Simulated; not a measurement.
## TiO2 (model structure) sheet: optical absorption

Aim: how much light one layer of TiO2 (model structure) absorbs, and at which energies. The structure is a model built here, which may or may not match a known phase.

Program: an electronic-structure code. Level of theory: DFT, PBE, plane-wave PAW, default files, scalar-relativistic, independent-particle optical response without local fields. Results are calculated unless marked as measured.

### Step 1. The structure

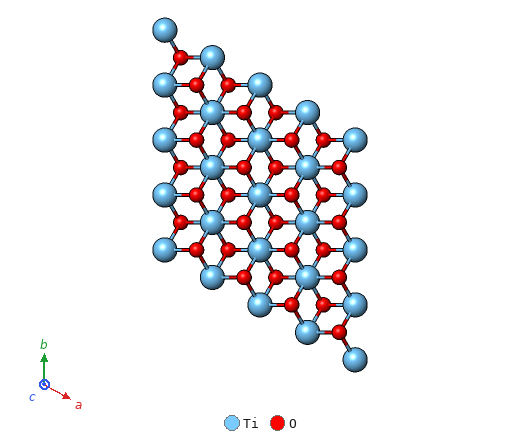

Start, viewed from above; titanium blue, oxygen red. 4×4×1 cells are drawn. Some periodic images of atoms are drawn too.

The cell holds 3 atoms: 1 Ti and 2 O. Its edges and angles: a = 2.776 Å, b = 2.776 Å, c = 28.343 Å, α = 90.0°, β = 90.0°, γ = 120.0°. All S replaced by O in a single layer of TiS2. Vacuum lies along c. The height across the vacuum is the one that the program set for its solve, not the one typed.

### Step 2. Relaxation

The structure was built or cut out here, so it is relaxed before any spectrum is computed.

This step: DFT, PBE, plane-wave PAW, default files, scalar-relativistic, relaxation.

The input, input.yaml:

```yaml
crystal:
  lattice:
    - [2.77577665, 0.0, 0.0]
    - [-1.38788833, 2.40389309, 0.0]
    - [0.0, 0.0, 18.80316428]
  atoms:
    - { symbol: Ti, position: [0.0, 0.0, 0.50007482] }
    - { symbol: O, position: [0.66666667, 0.33333333, 0.5603973] }
    - { symbol: O, position: [0.33333333, 0.66666667, 0.4396027] }
  periodic: [true, true, false]
kpoints:
  mp_grid: { grid: [11, 11, 1] }
scf:
  occupations: { method: fermi_dirac, width: 0.05 }
hamiltonian:
  xc: pbe
  pseudopotentials: { kind: paw }
output:
  forces: true
  stress: true
relax:
  f_tol: 0.02
  max_steps: 50
  cell: {}
```

Run with:

```bash
$ dft run input.yaml --threads 4 --pin off --max-ram 8192MiB --backend cpu --events-out ev --progress --plain --runs-dir out
```

Numbers of over 12 decimals in the logs are rounded to 6 here.

The log of the run:

```text
Warning: crystal.periodic: the lattice vector that does not repeat stood 0.000° off the slab's normal, 18.803 Å along it as the deck builds it. The run solves the slab on a vector along the normal, 28.343 Å long, with every atom where it was (on the deck's vector they left 16.53 Å outside them, and the widest stretch free of ions among them is 1.14 Å). A fractional position that the run reports is one of the run's ce [...]
crystal.periodic: the lattice vector that does not repeat stood 0.000° off the slab's normal, 18.803 Å along it as the deck builds it. The run solves the slab on a vector along the normal, 28.343 Å long, with every atom where it was (on the deck's vector they left 16.53 Å outside them, and the widest stretch free of ions among them is 1.14 Å). A fractional position that the run reports is one of the run's cell, which [...]
Engine: dft, x86_64-unknown-linux-gnu
Pseudopotentials: kind: paw
Pseudopotential: Ti, paw, valence charge 12, recommended cutoff 420 eV (normal), Ti.paw
Pseudopotential: O, paw, valence charge 6, recommended cutoff 420 eV (normal), O.paw
Functional definition: PBE
  parameter kappa = 0.804
  parameter beta = 0.066725
  exchange = pbe_x(kappa = kappa, mu = beta*pi^2/3)
  correlation = pbe_c(beta = beta)
Crystal: 3 atoms, lattice volume = 189.121 Å³
Basis set: ecut = 420 eV, 3707 PW (Γ), exchange–correlation on 40×40×384 points (8 copies of the dense FFT grid, shifted against one another)
Bands: 16, of which v1, the nominal top of the filled ones, is band 12 counted from 1 (11 counted from 0)
Symmetry: 6 space group operations
Space group: P3m1 (ITA 156), of the structure as read, at distance tolerance 5.7e-5 Å
k-points: 16 of 121 (time reversal used)
Non-local potential: Ti, projectors of the file, l = 0: 3, l = 1: 2, l = 2: 3, l = 3: 1
Non-local potential: O, projectors of the file, l = 0: 2, l = 1: 2, l = 2: 1
PAW form: soft (Blöchl's): semilocal exchange-correlation on the pseudo side does not see the compensation charge
PAW one-centre angular grid: Ti, 590 points (default); XC on 64 Gauss nodes
PAW one-centre angular grid: O, 110 points (default); XC on 64 Gauss nodes
Initial density: superposition of atomic densities (neutral atoms: chi_scale 0, normalization atom), corrected by the library's trained network
Initial wavefunctions: pseudopotential atomic-orbital guess
Functional: x = pbe(κ = 0.804, μ = 0.219515), c = pbe(β = 0.066725)
SCF iter   1: F=—  HF=-3637.595768 eV  |F-HF|=—  |Δ(HF+E_count)|=         —  Δρ=3.86e-3  dr2=3.11e-2  ethr=1.77e-3  ⟨swp⟩=11.9  Hψ=2242  notcnv=0
preconditioner: auto → none  [insulator: Δε(μ)=2.024 eV  Ē_g=10.180 eV  σ=0.050 eV  W_gap=1.00  n_scr=16 (ndim 8)  ℏωp=10.8 eV  f_vac=0.815  D(μ)=0.00/eV (n_scr^D=0)  ε∞_Penn≈2.1]
SCF iter   2: F=—  HF=-3637.610028 eV  |F-HF|=—  |Δ(HF+E_count)|=   1.43e-2  Δρ=6.87e-3  dr2=1.14e-1  ethr=1.30e-4  ⟨swp⟩=4.0  Hψ=810  notcnv=0
SCF iter   3: F=—  HF=-3637.591918 eV  |F-HF|=—  |Δ(HF+E_count)|=   1.81e-2  Δρ=7.00e-4  dr2=4.38e-4  ethr=1.30e-4  ⟨swp⟩=3.6  Hψ=571  notcnv=0
SCF iter   4: F=—  HF=-3637.592163 eV  |F-HF|=—  |Δ(HF+E_count)|=   2.45e-4  Δρ=2.13e-4  dr2=1.24e-4  ethr=1.82e-6  ⟨swp⟩=4.0  Hψ=629  notcnv=0
SCF iter   5: F=—  HF=-3637.592191 eV  |F-HF|=—  |Δ(HF+E_count)|=   2.86e-5  Δρ=2.80e-4  dr2=4.14e-4  ethr=5.16e-7  ⟨swp⟩=3.6  Hψ=539  notcnv=0  recentre
SCF iter   6: F=—  HF=-3637.592152 eV  |F-HF|=—  |Δ(HF+E_count)|=   3.92e-5  Δρ=1.05e-4  dr2=2.78e-5  ethr=5.16e-7  ⟨swp⟩=2.8  Hψ=403  notcnv=0
SCF iter   7: F=—  HF=-3637.592208 eV  |F-HF|=—  |Δ(HF+E_count)|=   5.53e-5  Δρ=2.08e-5  dr2=1.32e-6  ethr=1.16e-7  ⟨swp⟩=3.5  Hψ=555  notcnv=0
SCF iter   8: F=-3637.592208 eV  HF=-3637.592208 eV  |F-HF|=3.35e-8  |Δ(HF+E_count)|=   2.65e-7  Δρ=6.50e-6  dr2=8.38e-8  ethr=4.17e-10  ⟨swp⟩=6.4  Hψ=1548  notcnv=0
SCF 1 converged in 8 iterations: F = -3637.592208 eV  dr2 = 8.38e-8
  greatest PAW one-centre occupation: 0.999 electrons in one spin orbital (limit 2), on the Ti atom at site 0 (counted from 0), in its partial waves of l = 0
relax step   1: F+E_penalty+E_count = -3637.59220782 eV  Δ(F+E_penalty+E_count) = +0.000e0 eV  max|allowed force component| = 1.824e0 eV/Å  Δτ_max = 0.0000 Å  P = +14.564 N/m  Ω = 189.121 Å³  fix = [c, alpha, beta]  reactions: c +0.000 N/m  (8 SCF iters, dr2 threshold 1.00e-7 eV, accepted)
Crystal: 3 atoms, lattice volume = 207.936 Å³
Basis set: ecut = 420 eV, 4031 PW (Γ), exchange–correlation on 40×40×384 points (8 copies of the dense FFT grid, shifted against one another)
Initial density: handed on by an earlier stage of this run
Initial wavefunctions: those handed on with the density
iter 1 solved again at ethr=3.47e-4 eV; its pass at ethr=3.10e-3 eV (dr2=8.33e-2 eV) is discarded
SCF iter   1: F=—  HF=-3638.240406 eV  |F-HF|=—  |Δ(HF+E_count)|=         —  Δρ=5.91e-3  dr2=8.42e-2  ethr=3.47e-4  ⟨swp⟩=2.8  Hψ=2813  notcnv=0
preconditioner: auto → none  [insulator: Δε(μ)=2.819 eV  Ē_g=10.142 eV  σ=0.050 eV  W_gap=1.00  n_scr=16 (ndim 8)  ℏωp=10.3 eV  f_vac=0.825  D(μ)=0.00/eV (n_scr^D=0)  ε∞_Penn≈2.0]
SCF iter   2: F=—  HF=-3638.226023 eV  |F-HF|=—  |Δ(HF+E_count)|=   1.44e-2  Δρ=5.32e-3  dr2=5.75e-2  ethr=3.47e-4  ⟨swp⟩=3.2  Hψ=517  notcnv=0
SCF iter   3: F=—  HF=-3638.220329 eV  |F-HF|=—  |Δ(HF+E_count)|=   5.69e-3  Δρ=3.26e-3  dr2=2.62e-2  ethr=2.40e-4  ⟨swp⟩=3.4  Hψ=527  notcnv=0
SCF iter   4: F=—  HF=-3638.216888 eV  |F-HF|=—  |Δ(HF+E_count)|=   3.44e-3  Δρ=1.39e-3  dr2=4.41e-3  ethr=1.09e-4  ⟨swp⟩=2.3  Hψ=430  notcnv=0
SCF iter   5: F=—  HF=-3638.216426 eV  |F-HF|=—  |Δ(HF+E_count)|=   4.63e-4  Δρ=3.42e-4  dr2=3.22e-4  ethr=1.84e-5  ⟨swp⟩=3.1  Hψ=458  notcnv=0
SCF iter   6: F=—  HF=-3638.216414 eV  |F-HF|=—  |Δ(HF+E_count)|=   1.14e-5  Δρ=1.81e-4  dr2=1.19e-4  ethr=1.34e-6  ⟨swp⟩=3.2  Hψ=488  notcnv=0
SCF iter   7: F=—  HF=-3638.216472 eV  |F-HF|=—  |Δ(HF+E_count)|=   5.74e-5  Δρ=7.46e-5  dr2=1.96e-5  ethr=4.97e-7  ⟨swp⟩=2.2  Hψ=327  notcnv=0
SCF iter   8: F=-3638.216471 eV  HF=-3638.216471 eV  |F-HF|=6.08e-8  |Δ(HF+E_count)|=   3.62e-7  Δρ=1.50e-5  dr2=2.74e-7  ethr=1.25e-9  ⟨swp⟩=6.9  Hψ=1559  notcnv=0
SCF 2 converged in 8 iterations: F = -3638.216471 eV  dr2 = 2.74e-7
relax step   2: F+E_penalty+E_count = -3638.21647132 eV  Δ(F+E_penalty+E_count) = -6.243e-1 eV  max|allowed force component| = 2.591e-1 eV/Å  Δτ_max = 0.1263 Å  P = +4.535 N/m  Ω = 207.936 Å³  energy of the carried Pulay correction = -1.423e-2 eV  fix = [c, alpha, beta]  reactions: c +0.000 N/m  (8 SCF iters, dr2 threshold 3.00e-7 eV, accepted)
Crystal: 3 atoms, lattice volume = 214.995 Å³
Basis set: ecut = 420 eV, 4115 PW (Γ), exchange–correlation on 40×40×384 points (8 copies of the dense FFT grid, shifted against one another)
iter 1 solved again at ethr=6.09e-5 eV; its pass at ethr=3.10e-3 eV (dr2=1.46e-2 eV) is discarded
SCF iter   1: F=—  HF=-3638.264045 eV  |F-HF|=—  |Δ(HF+E_count)|=         —  Δρ=2.26e-3  dr2=1.48e-2  ethr=6.09e-5  ⟨swp⟩=2.8  Hψ=2567  notcnv=0
preconditioner: auto → none  [insulator: Δε(μ)=2.731 eV  Ē_g=10.028 eV  σ=0.050 eV  W_gap=1.00  n_scr=16 (ndim 8)  ℏωp=10.1 eV  f_vac=0.824  D(μ)=0.00/eV (n_scr^D=0)  ε∞_Penn≈2.0]
SCF iter   2: F=—  HF=-3638.266120 eV  |F-HF|=—  |Δ(HF+E_count)|=   2.07e-3  Δρ=3.58e-3  dr2=2.89e-2  ethr=6.09e-5  ⟨swp⟩=2.8  Hψ=490  notcnv=0
SCF iter   3: F=—  HF=-3638.261116 eV  |F-HF|=—  |Δ(HF+E_count)|=   5.00e-3  Δρ=8.33e-4  dr2=9.31e-4  ethr=6.09e-5  ⟨swp⟩=3.2  Hψ=529  notcnv=0
SCF iter   4: F=—  HF=-3638.261088 eV  |F-HF|=—  |Δ(HF+E_count)|=   2.80e-5  Δρ=2.03e-4  dr2=5.15e-5  ethr=3.88e-6  ⟨swp⟩=3.1  Hψ=520  notcnv=0
SCF iter   5: F=—  HF=-3638.261149 eV  |F-HF|=—  |Δ(HF+E_count)|=   6.15e-5  Δρ=1.86e-4  dr2=1.56e-4  ethr=2.15e-7  ⟨swp⟩=3.6  Hψ=602  notcnv=0
SCF iter   6: F=—  HF=-3638.261141 eV  |F-HF|=—  |Δ(HF+E_count)|=   8.30e-6  Δρ=1.32e-4  dr2=8.12e-5  ethr=2.15e-7  ⟨swp⟩=2.8  Hψ=426  notcnv=0
SCF iter   7: F=—  HF=-3638.261132 eV  |F-HF|=—  |Δ(HF+E_count)|=   8.98e-6  Δρ=5.71e-5  dr2=1.37e-5  ethr=2.15e-7  ⟨swp⟩=2.3  Hψ=331  notcnv=0
SCF iter   8: F=-3638.261131 eV  HF=-3638.261131 eV  |F-HF|=1.28e-7  |Δ(HF+E_count)|=   1.40e-6  Δρ=4.77e-6  dr2=1.48e-7  ethr=1.25e-9  ⟨swp⟩=6.9  Hψ=1543  notcnv=0
SCF 3 converged in 8 iterations: F = -3638.261131 eV  dr2 = 1.48e-7
relax step   3: F+E_penalty+E_count = -3638.26113066 eV  Δ(F+E_penalty+E_count) = -4.466e-2 eV  max|allowed force component| = 7.362e-2 eV/Å  Δτ_max = 0.0360 Å  P = +1.107 N/m  Ω = 214.995 Å³  energy of the carried Pulay correction = -1.923e-2 eV  fix = [c, alpha, beta]  reactions: c +0.000 N/m  (8 SCF iters, dr2 threshold 3.00e-7 eV, accepted)
[...]
relax step   4: F+E_penalty+E_count = -3638.26194908 eV  Δ(F+E_penalty+E_count) = -8.184e-4 eV  max|allowed force component| = 2.671e-2 eV/Å  Δτ_max = 0.0021 Å  P = +0.145 N/m  Ω = 216.483 Å³  energy of the carried Pulay correction = -2.026e-2 eV  fix = [c, alpha, beta]  reactions: c +0.000 N/m  (8 SCF iters, dr2 threshold 3.00e-7 eV, accepted)
[...]
relax step   5: F+E_penalty+E_count = -3638.26189650 eV  Δ(F+E_penalty+E_count) = +5.258e-5 eV  max|allowed force component| = 1.545e-3 eV/Å  Δτ_max = 0.0008 Å  P = +0.003 N/m  Ω = 216.625 Å³  energy of the carried Pulay correction = -2.036e-2 eV  fix = [c, alpha, beta]  reactions: c +0.000 N/m  (7 SCF iters, dr2 threshold 4.46e-8 eV, accepted)
[...]
relax step   6: F+E_penalty+E_count = -3638.31463680 eV  Δ(F+E_penalty+E_count) = -5.274e-2 eV  max|allowed force component| = 9.193e-4 eV/Å  Δτ_max = 0.0000 Å  P = +1.290 N/m  Ω = 216.625 Å³  fix = [c, alpha, beta]  reactions: c +0.000 N/m  stress off target by 1.29e0 N/m on what of the cell is left free  SCF on the basis re-selected at this cell (its energy is not comparable with the rows above)  (10 SCF iters)
[...]
relax step   7: F+E_penalty+E_count = -3638.31669753 eV  Δ(F+E_penalty+E_count) = -2.061e-3 eV  max|allowed force component| = 1.357e-3 eV/Å  Δτ_max = 0.0066 Å  P = +0.176 N/m  Ω = 218.944 Å³  energy of the carried Pulay correction = -1.653e-3 eV  fix = [c, alpha, beta]  reactions: c +0.000 N/m  (9 SCF iters, dr2 threshold 3.00e-7 eV, accepted)
[...]
relax step   8: F+E_penalty+E_count = -3638.31648631 eV  Δ(F+E_penalty+E_count) = +2.112e-4 eV  max|allowed force component| = 2.456e-3 eV/Å  Δτ_max = 0.0009 Å  P = -0.008 N/m  Ω = 219.320 Å³  energy of the carried Pulay correction = -1.936e-3 eV  fix = [c, alpha, beta]  reactions: c -0.000 N/m  (7 SCF iters, dr2 threshold 5.16e-8 eV, accepted)
iter 1 solved again at ethr=4.16e-8 eV; its pass at ethr=3.10e-3 eV (dr2=9.98e-6 eV) is discarded
SCF iter   1: F=—  HF=-3638.317644 eV  |F-HF|=—  |Δ(HF+E_count)|=         —  Δρ=6.71e-5  dr2=9.03e-7  ethr=4.16e-8  ⟨swp⟩=6.9  Hψ=3372  notcnv=0
preconditioner: auto → none  [insulator: Δε(μ)=2.722 eV  Ē_g=9.939 eV  σ=0.050 eV  W_gap=1.00  n_scr=16 (ndim 8)  ℏωp=10.0 eV  f_vac=0.823  D(μ)=0.00/eV (n_scr^D=0)  ε∞_Penn≈2.0]
SCF iter   2: F=—  HF=-3638.318163 eV  |F-HF|=—  |Δ(HF+E_count)|=   5.19e-4  Δρ=3.63e-5  dr2=1.07e-6  ethr=3.76e-9  ⟨swp⟩=3.1  Hψ=468  notcnv=0
SCF iter   3: F=—  HF=-3638.318299 eV  |F-HF|=—  |Δ(HF+E_count)|=   1.36e-4  Δρ=2.77e-5  dr2=9.34e-7  ethr=3.76e-9  ⟨swp⟩=3.0  Hψ=478  notcnv=0
SCF iter   4: F=—  HF=-3638.318435 eV  |F-HF|=—  |Δ(HF+E_count)|=   1.36e-4  Δρ=6.07e-6  dr2=7.20e-8  ethr=3.76e-9  ⟨swp⟩=2.7  Hψ=400  notcnv=0
SCF iter   5: F=—  HF=-3638.318448 eV  |F-HF|=—  |Δ(HF+E_count)|=   1.34e-5  Δρ=4.10e-6  dr2=4.47e-8  ethr=3.00e-10  ⟨swp⟩=3.4  Hψ=494  notcnv=0
SCF iter   6: F=—  HF=-3638.318454 eV  |F-HF|=—  |Δ(HF+E_count)|=   5.20e-6  Δρ=2.03e-6  dr2=9.11e-9  ethr=1.86e-10  ⟨swp⟩=2.1  Hψ=310  notcnv=0
SCF iter   7: F=—  HF=-3638.318456 eV  |F-HF|=—  |Δ(HF+E_count)|=   2.65e-6  Δρ=3.38e-7  dr2=2.24e-10  ethr=3.80e-11  ⟨swp⟩=3.1  Hψ=458  notcnv=0
SCF iter   8: F=—  HF=-3638.318457 eV  |F-HF|=—  |Δ(HF+E_count)|=   3.74e-7  Δρ=1.24e-7  dr2=2.01e-11  ethr=1.00e-12  ⟨swp⟩=3.6  Hψ=554  notcnv=0
SCF iter   9: F=-3638.318457 eV  HF=-3638.318457 eV  |F-HF|=4.70e-10  |Δ(HF+E_count)|=   4.09e-8  Δρ=3.76e-8  dr2=1.91e-12  ethr=1.00e-12  ⟨swp⟩=9.1  Hψ=1508  notcnv=0
SCF 9 converged in 9 iterations: F = -3638.318457 eV  dr2 = 1.91e-12
relax step   9: F+E_penalty+E_count = -3638.31845657 eV  Δ(F+E_penalty+E_count) = -1.970e-3 eV  max|allowed force component| = 2.400e-3 eV/Å  Δτ_max = 0.0000 Å  P = +0.009 N/m  Ω = 219.320 Å³  fix = [c, alpha, beta]  reactions: c +0.000 N/m  stress off target by 8.87e-3 N/m on what of the cell is left free  SCF on the basis re-selected at this cell (its energy is not comparable with the rows above)  (9 SCF iters)
basis re-selected at this cell: Δ(F+E_penalty+E_count) = -1.970e-3 eV, ΔP = +0.017 N/m vs the last step (what re-selecting the basis moved, of the pressure what is left beyond the Pulay correction that the steps carried, after the strain that the cell walked since its last selection, with what the two solves' SCF thresholds leave and, on support functions, any second-order correction that the steps lacked; it is no m [...]
SCF converged after 9 iterations
Free energy (F): -3638.318457 eV
Harris-Foulkes:  -3638.318457 eV  (|F-HF|=4.70e-10)
Internal energy: -3638.318457 eV  (E = F + TS)
E sigma→0 (E₀):  -3638.318457 eV
Fermi energy:    -6.896090 eV
--- Per-component energies (eV) ---
  E_band       = -598.002496
  E_kinetic    = 622.115275
  E_local      = -42846.503819  (includes V_loc(G=0)·N_el)
  E_nonlocal   = 98.330074
  E_hartree    = 21038.626522
  E_xc         = -246.083543
  E_vxc        = -311.592557  (∫ρ·V_xc dr)
  E_paw        = -1360.704296  (= ΣΔE_a)
  E_vpaw       = -237.609677  (= ΣTr[D̂ρ^β])
  E_aug_tail   = 0.005132  (compensation charges beyond the density's cutoff)
  E_ewald      = 19055.896199
  E_smearing   = -0.000000  (= −TS)
  E_closure    = -0.000000  (closes the sum)
  Σ components = -3638.318457   (vs F -3638.318457, Δ=0.00e0)
--- Forces (eV/Å), atoms counted from 1 ---
  atom   1  Ti    -0.00000000     0.00000000    -0.00006740
  atom   2  O      0.00000000     0.00000000    -0.00233264
  atom   3  O     -0.00000000     0.00000000     0.00240051
  max |Σ_I F_I| component: 4.73e-7 eV/Å
--- 2D stress c σ (N/m, compression-positive) ---
        0.008874       0.000000      -0.000000
        0.000000       0.008874       0.000000
       -0.000000       0.000000       0.000000
  P = ½ c Tr σ = 0.0089 N/m
--- Relaxed structure (7 steps of the walk, 7 accepted, 2 SCFs on fresh bases) ---
  F+E_penalty+E_count = -3638.31845657 eV   max|allowed force component| = 2.400e-3 eV/Å   (the final SCF, on the basis selected at the relaxed cell)
  cell:  # Å, volume = 219.3200 Å³
    - [2.989191, 3.108697695340721e-9, 0]
    - [-1.494595, 2.588715, 0]
    - [0, 0, 28.342641]
  atoms:
    - { symbol: Ti, position: [0, 0, 0.331728] }
    - { symbol: O, position: [0.666667, 0.333333, 0.365777] }
    - { symbol: O, position: [0.333333, 0.666667, 0.297679] }
```

Run time: 11 s. Hardware: 4 threads of Intel Xeon 6975P-C (Granite Rapids), shared host; peak memory 0.49 GiB.

With the open boundary the program solves in a cell lengthened to 28.3 Å along the normal; volumes below are of that cell.

The steps of the relaxation:

| step | energy less that of the first step (eV) | largest force component (eV/Å) | volume (Å³) |
| --- | --- | --- | --- |
| 1 | 0.0000 | 1.8243 | 189.12 |
| 2 | -0.6243 | 0.2591 | 207.94 |
| 3 | -0.6689 | 0.0736 | 214.99 |
| 4 | -0.6697 | 0.0267 | 216.48 |
| 5 | -0.6697 | 0.0015 | 216.63 |
| 6* | -0.7224 | 0.0009 | 216.63 |
| 7 | -0.7245 | 0.0014 | 218.94 |
| 8 | -0.7243 | 0.0025 | 219.32 |
| 9* | -0.7262 | 0.0024 | 219.32 |

Relaxation steps marked * repeat the geometry before them on a plane-wave basis chosen anew for their cell, so energy and pressure can jump there.

The run keeps the 6 symmetry operations that it works with, so distortions that break them were not tested.

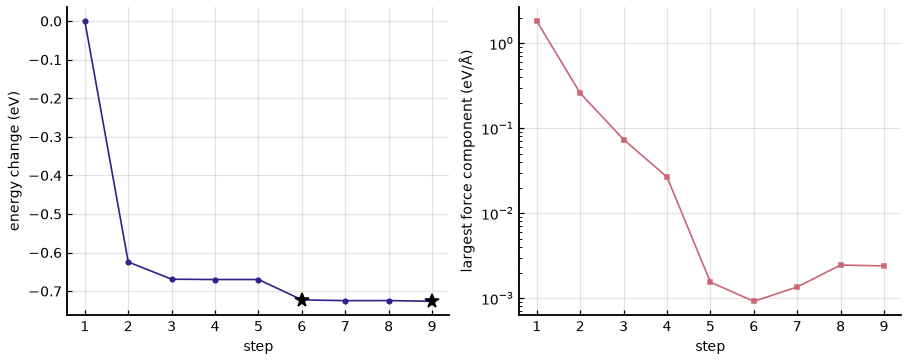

Energy and largest force along the relaxation. Stars mark steps on a basis chosen anew.

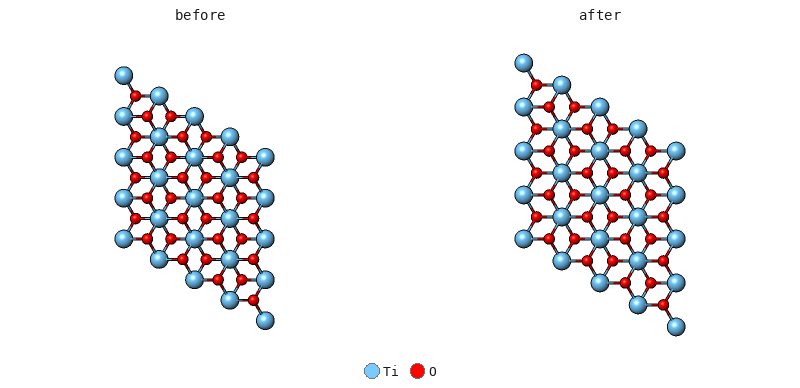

Before and after, at one scale.

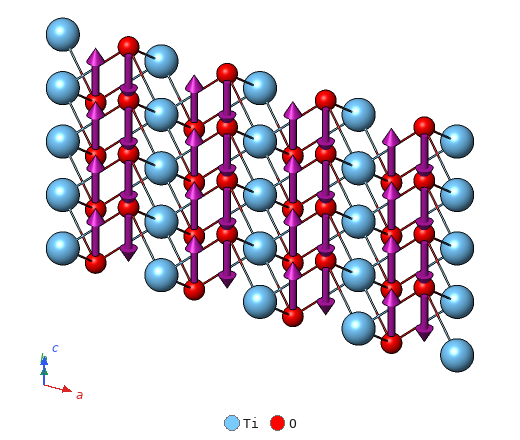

Displacements in the relaxation, exaggerated, measured against the changing cell; the longest in the cell stands for 0.17 Å. 4×4×1 cells are drawn. Some periodic images of atoms are drawn too.

| cell as run | before | after | change |
| --- | --- | --- | --- |
| a (Å) | 2.776 | 2.989 | +7.7 % |
| b (Å) | 2.776 | 2.989 | +7.7 % |

The atoms that moved most (Å, along periodic axes as changes of fractional coordinates times the final cell, across vacuum about the mean position):

| atom | dx | dy | dz | length |
| --- | --- | --- | --- | --- |
| O3 | 0.000 | 0.000 | 0.171 | 0.171 |
| O2 | 0.000 | 0.000 | -0.170 | 0.170 |

The relaxed structure:

```
Ti O
1.0
     2.98919    0.00000    0.00000
    -1.49460    2.58872    0.00000
     0.00000    0.00000   28.34264
Ti O
1 2
Direct
  0.00000 0.00000 0.33173
  0.66667 0.33333 0.36578
  0.33333 0.66667 0.29768
```

The relaxation ends with a largest force component of 0.0024 eV/Å.

[end of part 1 of 2]

[Logs are printed without paths, hosts, clocks, repeated set-up lines and the standing remarks that a program may print on its own settings, such as how far it seeks lower states.]

[Hosts, paths, dates, database ids (printed as entryN), source tags and the programs' standing remarks are cut or masked in the printed files.]
